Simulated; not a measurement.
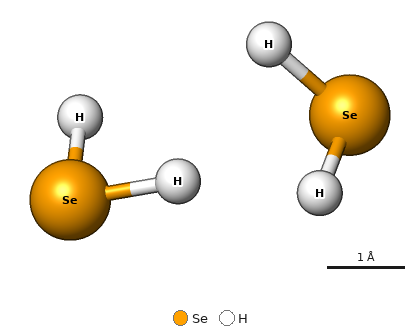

**Figure 1.** The input geometry (ball-and-stick view, seen at a tilt). Bond lengths as drawn: H–Se 1.48 to 1.50 Å.

Geometry relaxation of H4Se2 (part 1 of 2)

System: H4Se2.
Method: RKS PBE0-D4/def2-TZVP.

Input
```yaml
crystal:
  periodic: [false, false, false]
  atoms:
    - {symbol: Se, position_ang: [0.440641, -0.521578, -2.140105]}
    - {symbol: H, position_ang: [-0.877773, 0.021034, -2.550099]}
    - {symbol: H, position_ang: [0.329271, 0.166223, -0.816627]}
    - {symbol: Se, position_ang: [-0.138638, 0.785280, 1.812033]}
    - {symbol: H, position_ang: [-0.875683, -0.491867, 1.639548]}
    - {symbol: H, position_ang: [1.122182, 0.041007, 2.055151]}
basis:
  gaussian: {orbitals: def2-TZVP}
hamiltonian: {xc: pbe0, dispersion: d4}
relax: {f_tol: 0.005, max_steps: 200}
```

Launch command:
```bash
dft run in.yaml --threads 4 --pin off --events-out ev --progress --plain --max-ram 9574MiB
```

What the program printed
```
Functional definition: PBE0
  name "PBE0"
  cite "Adamo & Barone, J. Chem. Phys. 110, 6158 (1999) doi:10.1063/1.478522"
  cite "Perdew, Burke & Ernzerhof, Phys. Rev. Lett. 77, 3865 (1996) doi:10.1103/PhysRevLett.77.3865"
  parent pbe
  parameter a = 0.25
  parameter kappa = 0.804
  parameter beta = 0.06672455060314922
  exchange = (1 - a)*pbe_x(kappa = kappa, mu = beta*pi^2/3) + a*exact_x
  correlation = pbe_c(beta = beta)
1000 factors; their error is unknown
mean field evaluation 1: about -130747.5321 eV, gradient 1.1e1 eV
mean field evaluation 2: about -130747.7591 eV, gradient 5.4e0 eV
mean field evaluation 4: about -130747.8456 eV, gradient 1.8e-1 eV
mean field evaluation 8: about -130748.6790 eV, gradient 5.4e-1 eV
mean field evaluation 16: about -130748.6792 eV, gradient 2.9e-5 eV
mean field -130748.67921454 eV, -4804.9253364967 hartree, gradient 2.9e-5 eV, S^2 0.000000; 0 other end points of the search recorded, 0 dependent functions left out
the calculation of the forces begins
reference -130748.67924110 eV, -4804.9253374725 hartree; 36, 36 occupied and 84, 84 virtual orbitals, 1000 factors
relax step   1: F+E_penalty+E_count = -130748.74689087 eV  Δ(F+E_penalty+E_count) = +0.000e0 eV  max|allowed force component| = 5.171e-1 eV/Å  Δτ_max = 0.0000 Å  (25 SCF iters, accepted)
these checks for a lower state are left out or cut short: starts, cluster_reference, orbital_swaps, neighbouring_geometries, increment
1000 factors; their error is unknown
mean field -130748.69811834 eV, -4804.9260311984 hartree, gradient 1.2e-5 eV, S^2 0.000000; 0 other end points of the search recorded, 0 dependent functions left out
[... from here on the field's lines of each further geometry are left out, up to the last ...]
relax step   2: F+E_penalty+E_count = -130748.76107426 eV  Δ(F+E_penalty+E_count) = -1.418e-2 eV  max|allowed force component| = 1.064e-1 eV/Å  Δτ_max = 0.1085 Å  (28 SCF iters, accepted)
relax step   3: F+E_penalty+E_count = -130748.76285826 eV  Δ(F+E_penalty+E_count) = -1.784e-3 eV  max|allowed force component| = 3.632e-2 eV/Å  Δτ_max = 0.0547 Å  (28 SCF iters, accepted)
relax step   4: F+E_penalty+E_count = -130748.76298743 eV  Δ(F+E_penalty+E_count) = -1.292e-4 eV  max|allowed force component| = 1.107e-2 eV/Å  Δτ_max = 0.0070 Å  (29 SCF iters, accepted)
relax step   5: F+E_penalty+E_count = -130748.76352797 eV  Δ(F+E_penalty+E_count) = -5.405e-4 eV  max|allowed force component| = 3.644e-3 eV/Å  Δτ_max = 0.0439 Å  (27 SCF iters, accepted)
relax step   6: F+E_penalty+E_count = -130748.76331186 eV  Δ(F+E_penalty+E_count) = +2.161e-4 eV  max|allowed force component| = 1.547e-1 eV/Å  Δτ_max = 0.0929 Å  (26 SCF iters, rejected (line search))
relax step   7: F+E_penalty+E_count = -130748.76381163 eV  Δ(F+E_penalty+E_count) = -2.837e-4 eV  max|allowed force component| = 2.665e-2 eV/Å  Δτ_max = 0.0464 Å  (27 SCF iters, accepted)
relax step   8: F+E_penalty+E_count = -130748.76387873 eV  Δ(F+E_penalty+E_count) = -6.710e-5 eV  max|allowed force component| = 6.053e-2 eV/Å  Δτ_max = 0.0371 Å  (28 SCF iters, accepted)
relax step   9: F+E_penalty+E_count = -130748.76398159 eV  Δ(F+E_penalty+E_count) = -1.029e-4 eV  max|allowed force component| = 3.562e-2 eV/Å  Δτ_max = 0.0119 Å  (28 SCF iters, accepted)
relax step  10: F+E_penalty+E_count = -130748.76408820 eV  Δ(F+E_penalty+E_count) = -1.066e-4 eV  max|allowed force component| = 6.767e-3 eV/Å  Δτ_max = 0.0185 Å  (28 SCF iters, accepted)
relax step  11: F+E_penalty+E_count = -130748.76417541 eV  Δ(F+E_penalty+E_count) = -8.721e-5 eV  max|allowed force component| = 1.724e-2 eV/Å  Δτ_max = 0.0342 Å  (28 SCF iters, accepted)
relax step  12: F+E_penalty+E_count = -130748.76419025 eV  Δ(F+E_penalty+E_count) = -1.484e-5 eV  max|allowed force component| = 5.653e-2 eV/Å  Δτ_max = 0.0559 Å  (27 SCF iters, accepted)
relax step  13: F+E_penalty+E_count = -130748.76429552 eV  Δ(F+E_penalty+E_count) = -1.053e-4 eV  max|allowed force component| = 2.515e-2 eV/Å  Δτ_max = 0.0184 Å  (28 SCF iters, accepted)
relax step  14: F+E_penalty+E_count = -130748.76436417 eV  Δ(F+E_penalty+E_count) = -6.865e-5 eV  max|allowed force component| = 7.591e-3 eV/Å  Δτ_max = 0.0115 Å  (28 SCF iters, accepted)
relax step  15: F+E_penalty+E_count = -130748.76451112 eV  Δ(F+E_penalty+E_count) = -1.469e-4 eV  max|allowed force component| = 4.541e-2 eV/Å  Δτ_max = 0.0579 Å  (27 SCF iters, accepted)
relax step  16: F+E_penalty+E_count = -130748.76448045 eV  Δ(F+E_penalty+E_count) = +3.067e-5 eV  max|allowed force component| = 7.800e-2 eV/Å  Δτ_max = 0.0410 Å  (27 SCF iters, rejected (line search))
relax step  17: F+E_penalty+E_count = -130748.76464356 eV  Δ(F+E_penalty+E_count) = -1.324e-4 eV  max|allowed force component| = 1.632e-2 eV/Å  Δτ_max = 0.0201 Å  (28 SCF iters, accepted)
relax step  18: F+E_penalty+E_count = -130748.76470465 eV  Δ(F+E_penalty+E_count) = -6.109e-5 eV  max|allowed force component| = 3.555e-2 eV/Å  Δτ_max = 0.0321 Å  (27 SCF iters, accepted)
relax step  19: F+E_penalty+E_count = -130748.76475813 eV  Δ(F+E_penalty+E_count) = -5.348e-5 eV  max|allowed force component| = 2.300e-2 eV/Å  Δτ_max = 0.0087 Å  (28 SCF iters, accepted)
relax step  20: F+E_penalty+E_count = -130748.76486957 eV  Δ(F+E_penalty+E_count) = -1.114e-4 eV  max|allowed force component| = 6.548e-3 eV/Å  Δτ_max = 0.0313 Å  (27 SCF iters, accepted)
relax step  21: F+E_penalty+E_count = -130748.76417139 eV  Δ(F+E_penalty+E_count) = +6.982e-4 eV  max|allowed force component| = 1.255e-1 eV/Å  Δτ_max = 0.1067 Å  (26 SCF iters, rejected (line search))
relax step  22: F+E_penalty+E_count = -130748.76487154 eV  Δ(F+E_penalty+E_count) = -1.972e-6 eV  max|allowed force component| = 6.258e-3 eV/Å  Δτ_max = 0.0005 Å  (30 SCF iters, accepted)
relax step  23: F+E_penalty+E_count = -130748.76491566 eV  Δ(F+E_penalty+E_count) = -4.412e-5 eV  max|allowed force component| = 5.289e-2 eV/Å  Δτ_max = 0.0783 Å  (27 SCF iters, accepted)
relax step  24: F+E_penalty+E_count = -130748.76502676 eV  Δ(F+E_penalty+E_count) = -1.111e-4 eV  max|allowed force component| = 1.487e-2 eV/Å  Δτ_max = 0.0207 Å  (28 SCF iters, accepted)
relax step  25: F+E_penalty+E_count = -130748.76507393 eV  Δ(F+E_penalty+E_count) = -4.716e-5 eV  max|allowed force component| = 8.662e-3 eV/Å  Δτ_max = 0.0172 Å  (28 SCF iters, accepted)
relax step  26: F+E_penalty+E_count = -130748.76507588 eV  Δ(F+E_penalty+E_count) = -1.959e-6 eV  max|allowed force component| = 4.782e-2 eV/Å  Δτ_max = 0.0733 Å  (26 SCF iters, accepted)
relax step  27: F+E_penalty+E_count = -130748.76518280 eV  Δ(F+E_penalty+E_count) = -1.069e-4 eV  max|allowed force component| = 1.775e-2 eV/Å  Δτ_max = 0.0188 Å  (28 SCF iters, accepted)
relax step  28: F+E_penalty+E_count = -130748.76522178 eV  Δ(F+E_penalty+E_count) = -3.898e-5 eV  max|allowed force component| = 5.938e-3 eV/Å  Δτ_max = 0.0116 Å  (28 SCF iters, accepted)
relax step  29: F+E_penalty+E_count = -130748.76528516 eV  Δ(F+E_penalty+E_count) = -6.337e-5 eV  max|allowed force component| = 5.947e-3 eV/Å  Δτ_max = 0.0307 Å  (27 SCF iters, accepted)
relax step  30: F+E_penalty+E_count = -130748.76004548 eV  Δ(F+E_penalty+E_count) = +5.240e-3 eV  max|allowed force component| = 3.312e-1 eV/Å  Δτ_max = 0.1698 Å  (26 SCF iters, rejected (line search))
relax step  31: F+E_penalty+E_count = -130748.76528529 eV  Δ(F+E_penalty+E_count) = -1.319e-7 eV  max|allowed force component| = 5.901e-3 eV/Å  Δτ_max = 0.0007 Å  (30 SCF iters, accepted)
relax step  32: F+E_penalty+E_count = -130748.76531663 eV  Δ(F+E_penalty+E_count) = -3.134e-5 eV  max|allowed force component| = 8.370e-3 eV/Å  Δτ_max = 0.0241 Å  (28 SCF iters, accepted)
relax step  33: F+E_penalty+E_count = -130748.76532576 eV  Δ(F+E_penalty+E_count) = -9.127e-6 eV  max|allowed force component| = 4.091e-2 eV/Å  Δτ_max = 0.0437 Å  (27 SCF iters, accepted)
relax step  34: F+E_penalty+E_count = -130748.76536441 eV  Δ(F+E_penalty+E_count) = -3.865e-5 eV  max|allowed force component| = 1.387e-2 eV/Å  Δτ_max = 0.0141 Å  (28 SCF iters, accepted)
relax step  35: F+E_penalty+E_count = -130748.76538035 eV  Δ(F+E_penalty+E_count) = -1.595e-5 eV  max|allowed force component| = 9.688e-3 eV/Å  Δτ_max = 0.0136 Å  (28 SCF iters, accepted)
relax step  36: F+E_penalty+E_count = -130748.76539916 eV  Δ(F+E_penalty+E_count) = -1.880e-5 eV  max|allowed force component| = 6.951e-3 eV/Å  Δτ_max = 0.0155 Å  (28 SCF iters, accepted)
relax step  37: F+E_penalty+E_count = -130748.76539652 eV  Δ(F+E_penalty+E_count) = +2.634e-6 eV  max|allowed force component| = 2.355e-2 eV/Å  Δτ_max = 0.0464 Å  (27 SCF iters, rejected (line search))
relax step  38: F+E_penalty+E_count = -130748.76541982 eV  Δ(F+E_penalty+E_count) = -2.066e-5 eV  max|allowed force component| = 7.609e-3 eV/Å  Δτ_max = 0.0226 Å  (28 SCF iters, accepted)
relax step  39: F+E_penalty+E_count = -130748.76542117 eV  Δ(F+E_penalty+E_count) = -1.349e-6 eV  max|allowed force component| = 1.330e-2 eV/Å  Δτ_max = 0.0231 Å  (28 SCF iters, accepted)
relax step  40: F+E_penalty+E_count = -130748.76543035 eV  Δ(F+E_penalty+E_count) = -9.185e-6 eV  max|allowed force component| = 1.005e-2 eV/Å  Δτ_max = 0.0034 Å  (30 SCF iters, accepted)
relax step  41: F+E_penalty+E_count = -130748.76543444 eV  Δ(F+E_penalty+E_count) = -4.083e-6 eV  max|allowed force component| = 2.796e-3 eV/Å  Δτ_max = 0.0008 Å  (29 SCF iters, accepted)
relax step  42: F+E_penalty+E_count = -130748.76543839 eV  Δ(F+E_penalty+E_count) = -3.956e-6 eV  max|allowed force component| = 7.065e-4 eV/Å  Δτ_max = 0.0083 Å  (29 SCF iters, accepted)
relax step  43: F+E_penalty+E_count = -130748.76544016 eV  Δ(F+E_penalty+E_count) = -1.765e-6 eV  max|allowed force component| = 9.374e-3 eV/Å  Δτ_max = 0.0305 Å  (27 SCF iters, accepted)
the calculation of the forces begins
reference -130748.70158024 eV, -4804.9261584208 hartree; 36, 36 occupied and 84, 84 virtual orbitals, 1000 factors
relax step  44: F+E_penalty+E_count = -130748.76544491 eV  Δ(F+E_penalty+E_count) = -4.753e-6 eV  max|allowed force component| = 3.103e-3 eV/Å  Δτ_max = 0.0042 Å  (30 SCF iters, accepted)
1000 factors; their error is unknown
mean field evaluation 320: about -130747.8670 eV, gradient 2.5e-4 eV
```

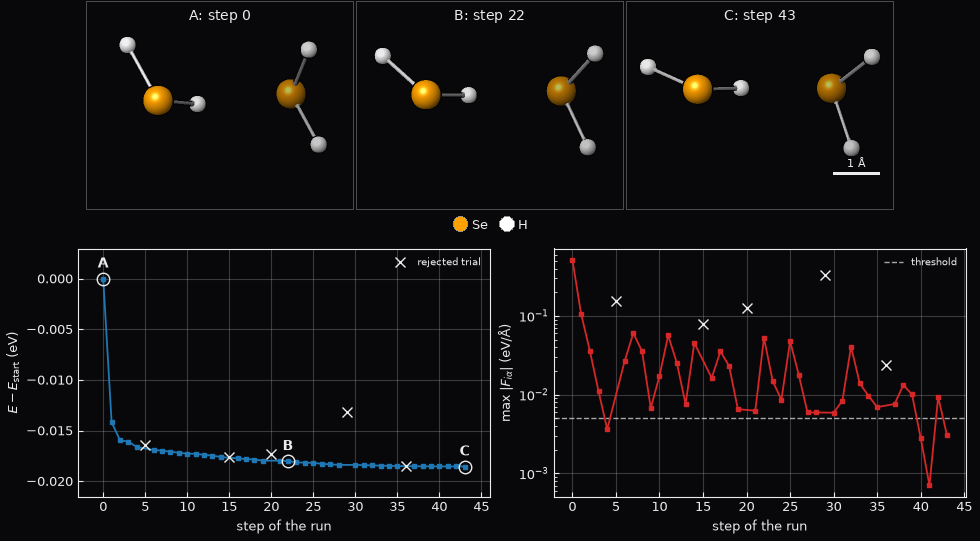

**Figure 2.** Frames of the relaxation (ball-and-stick view, seen at a tilt) above the curves, on which the letters mark them (the first geometry is step 0 here and step 1 in the log).

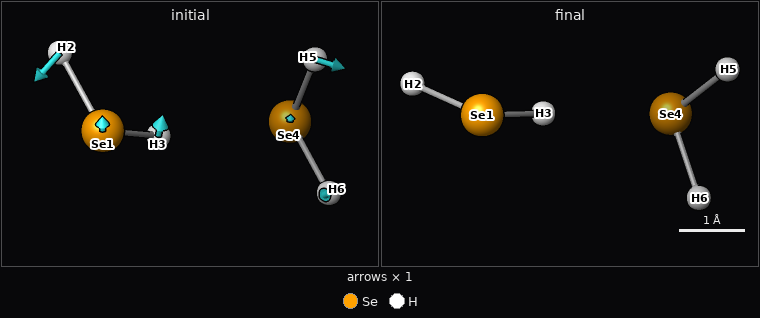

**Figure 3.** Before (left) and after (right) the relaxation, at one scale (ball-and-stick view, seen at a tilt). The teal arrows give the displacements, at true length. The energy falls by 0.019 eV in 43 geometry steps. The largest force component goes from 0.52 to 0.0031 eV/Å. The line search rejected the trial steps at points 5, 15, 20, 29, 36 (counted from 0) and went back. The atom that moves furthest after the best rigid fit is H2 (0.66 Å). Largest moves by element: H 0.66 Å, Se 0.29 Å. Among the contacts that change: Se1–H3 1.496 → 1.474 Å, Se1–H2 1.483 → 1.467 Å. (Atoms are counted from 1 in the order of the input.)

```
mean field -130748.70155315 eV, -4804.9261574254 hartree, gradient 1.0e-5 eV, S^2 0.000000; 1 other end points of the search recorded, 0 dependent functions left out
the calculation of the forces begins
reference -130748.70158024 eV, -4804.9261584208 hartree; 36, 36 occupied and 84, 84 virtual orbitals, 1000 factors
Total energy: -130748.76547200 eV, -4804.9285063996 hartree
Atom 0 at     0.251506    -0.678968    -2.233815 Å, force    -0.001911     0.003103    -0.000486 eV/Å
Atom 1 at    -0.481666     0.442400    -2.830850 Å, force     0.001694    -0.002560     0.000875 eV/Å
Atom 2 at     0.039005    -0.140813    -0.878500 Å, force     0.000178    -0.000417    -0.000091 eV/Å
Atom 3 at    -0.271478     0.693469     1.798983 Å, force     0.000867    -0.001757     0.000225 eV/Å
Atom 4 at    -0.677918    -0.678498     2.123211 Å, force     0.000886     0.001613    -0.000274 eV/Å
Atom 5 at     1.140551     0.362509     2.020871 Å, force    -0.001715     0.000017    -0.000250 eV/Å
Dipole moment:    -0.008193     0.033587     0.229505 e Å
```

Trajectory as extended XYZ (Å, eV, eV/Å), 44 frames, from step=1 to step=44
```
6
Properties=species:S:1:pos:R:3:forces:R:3 step=1 energy=-130748.74689
Se    0.4406   -0.5216   -2.1401   -0.3617   0.3354   0.2697
H    -0.8778    0.0210   -2.5501    0.3147  -0.1389   0.0745
H     0.3293    0.1662   -0.8166    0.0500  -0.1994  -0.3750
Se   -0.1386    0.7853    1.8120    0.1276  -0.5171   0.0309
H    -0.8757   -0.4919    1.6395    0.1616   0.3239   0.0495
H     1.1222    0.0410    2.0552   -0.2921   0.1962  -0.0497
6
Properties=species:S:1:pos:R:3:forces:R:3 step=2 energy=-130748.76107
Se    0.4321   -0.5206   -2.2347   -0.0571   0.0803   0.1064
H    -0.8741    0.0121   -2.6452    0.0484  -0.0189   0.0138
H     0.3315    0.1560   -0.9246    0.0037  -0.0517  -0.0963
Se   -0.1352    0.7805    1.9126    0.0230  -0.0777  -0.0324
H    -0.8728   -0.4792    1.7412    0.0350   0.0458   0.0146
H     1.1184    0.0513    2.1506   -0.0531   0.0222  -0.0061
6
Properties=species:S:1:pos:R:3:forces:R:3 step=3 energy=-130748.76286
Se    0.4316   -0.5151   -2.1821    0.0288  -0.0271  -0.0273
H    -0.8704    0.0148   -2.5972   -0.0194   0.0112  -0.0030
H     0.3295    0.1587   -0.8778   -0.0108   0.0187   0.0266
Se   -0.1343    0.7755    1.8581   -0.0064   0.0363  -0.0096
H    -0.8710   -0.4816    1.6960   -0.0105  -0.0241   0.0051
H     1.1146    0.0478    2.1029    0.0183  -0.0150   0.0083
6
Properties=species:S:1:pos:R:3:forces:R:3 step=4 energy=-130748.76299
Se    0.4324   -0.5160   -2.1882    0.0031   0.0000   0.0002
H    -0.8702    0.0149   -2.6030   -0.0022   0.0013  -0.0035
H     0.3277    0.1592   -0.8832   -0.0025   0.0020   0.0030
Se   -0.1339    0.7765    1.8623    0.0017   0.0021  -0.0111
H    -0.8710   -0.4819    1.7030   -0.0022  -0.0036   0.0067
H     1.1150    0.0475    2.1090    0.0021  -0.0018   0.0047
6
Properties=species:S:1:pos:R:3:forces:R:3 step=5 energy=-130748.76353
Se    0.4391   -0.5034   -2.2056   -0.0001   0.0012  -0.0022
H    -0.8680    0.0202   -2.6162    0.0004   0.0002  -0.0036
H     0.3199    0.1436   -0.8874   -0.0011  -0.0011   0.0025
Se   -0.1291    0.7746    1.8381    0.0017  -0.0007  -0.0021
H    -0.8759   -0.4849    1.7465   -0.0014  -0.0006   0.0036
H     1.1141    0.0500    2.1245    0.0005   0.0011   0.0018
6
Properties=species:S:1:pos:R:3:forces:R:3 step=6 energy=-130748.76331 accepted=F
Se    0.4512   -0.4799   -2.2504   -0.0037   0.0180   0.0426
H    -0.8611    0.0335   -2.6572   -0.0006   0.0016  -0.0023
H     0.2997    0.1049   -0.9039    0.0047  -0.0216  -0.0412
Se   -0.1211    0.7718    1.8099   -0.0342  -0.1547   0.0201
H    -0.8829   -0.4893    1.8391    0.0595   0.1243  -0.0065
H     1.1142    0.0591    2.1623   -0.0256   0.0323  -0.0127
6
Properties=species:S:1:pos:R:3:forces:R:3 step=7 energy=-130748.76381
Se    0.4453   -0.4920   -2.2274   -0.0020   0.0067   0.0135
H    -0.8621    0.0291   -2.6404    0.0015   0.0008  -0.0012
H     0.3054    0.1204   -0.8937    0.0004  -0.0074  -0.0138
Se   -0.1255    0.7727    1.8274   -0.0097  -0.0267  -0.0004
H    -0.8797   -0.4870    1.7927    0.0204   0.0250   0.0043
H     1.1167    0.0569    2.1413   -0.0106   0.0015  -0.0025
6
Properties=species:S:1:pos:R:3:forces:R:3 step=8 energy=-130748.76388
Se    0.4494   -0.4861   -2.2405   -0.0013   0.0067   0.0180
H    -0.8551    0.0382   -2.6579   -0.0020   0.0015  -0.0042
H     0.2938    0.1040   -0.8984    0.0036  -0.0086  -0.0145
Se   -0.1252    0.7721    1.8193   -0.0159  -0.0605   0.0053
H    -0.8788   -0.4893    1.8298    0.0157   0.0470  -0.0016
H     1.1159    0.0612    2.1476   -0.0001   0.0139  -0.0031
6
Properties=species:S:1:pos:R:3:forces:R:3 step=9 energy=-130748.76398
Se    0.4496   -0.4869   -2.2432   -0.0017   0.0047   0.0126
H    -0.8514    0.0429   -2.6651    0.0006   0.0012  -0.0013
H     0.2907    0.0992   -0.9001    0.0009  -0.0060  -0.0107
Se   -0.1268    0.7702    1.8210   -0.0129  -0.0356   0.0018
H    -0.8806   -0.4903    1.8415    0.0195   0.0314   0.0004
H     1.1186    0.0650    2.1458   -0.0065   0.0043  -0.0027
6
Properties=species:S:1:pos:R:3:forces:R:3 step=10 energy=-130748.76409
Se    0.4491   -0.4899   -2.2412   -0.0045  -0.0002  -0.0035
H    -0.8419    0.0547   -2.6758    0.0068  -0.0005   0.0031
H     0.2805    0.0890   -0.8967   -0.0024   0.0005  -0.0003
Se   -0.1303    0.7679    1.8191   -0.0010   0.0019   0.0001
H    -0.8790   -0.4934    1.8573    0.0064   0.0001   0.0017
H     1.1216    0.0718    2.1372   -0.0053  -0.0019  -0.0012
6
Properties=species:S:1:pos:R:3:forces:R:3 step=11 energy=-130748.76418
Se    0.4483   -0.4956   -2.2465   -0.0165   0.0047  -0.0065
H    -0.8260    0.0752   -2.6980    0.0172  -0.0057   0.0060
H     0.2639    0.0701   -0.8986   -0.0011   0.0020   0.0024
Se   -0.1364    0.7658    1.8216    0.0039   0.0146  -0.0041
H    -0.8752   -0.4992    1.8908    0.0005  -0.0119   0.0022
H     1.1254    0.0838    2.1305   -0.0039  -0.0036  -0.0001
```

Timing: the PBE0-D4/def2-TZVP relaxation behind this (6 atoms in its input) took 36 s (wall time) on 4 threads of Intel Xeon 6975P-C. The host was shared, so the time is rough. The program was a development build.
